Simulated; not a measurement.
# HfO₂: zone-centre modes as displacements

HfO₂ (space group P4₂/nmc, No. 137); a = 3.605 Å and c = 5.265 Å. Drawn are two of the zone-centre modes. The arrows give direction and relative size of each atom's displacement. Modes computed with PBE by linear response, at the computed lattice constants.

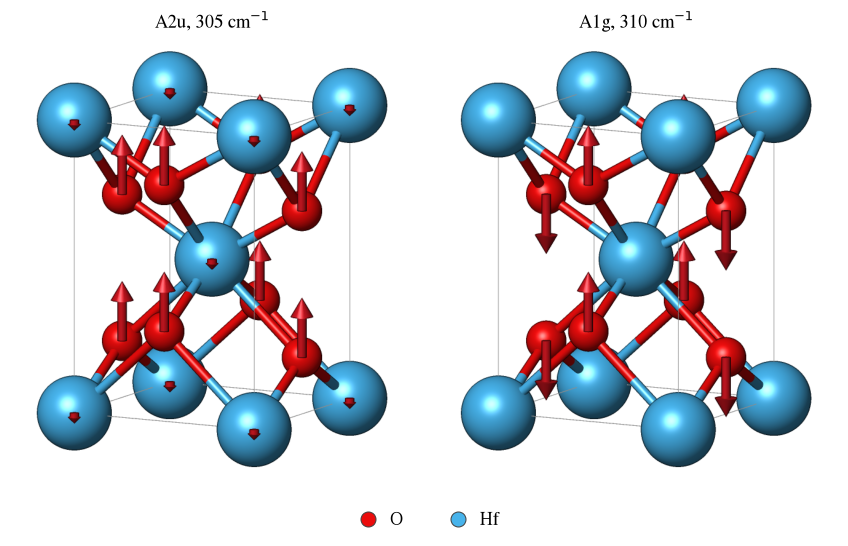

- The A2u mode at 305 cm⁻¹: O has 85 % of the kinetic energy. It absorbs infrared light.
- The A1g mode at 310 cm⁻¹: only O atoms move. It is seen in Raman scattering.
- For polar vibrations these are the transverse frequencies; the longitudinal partner, which the crystal's own electric field lifts, lies higher.

Pure HfO₂ takes this form only at high temperature.

Measured cost: 3.2 min on 8 threads of Arm Neoverse V2, shared host (DFPT phonons and Raman tensors, PBE, HfO2, 6 atoms, k-mesh 8×8×4, cutoff 420 eV).
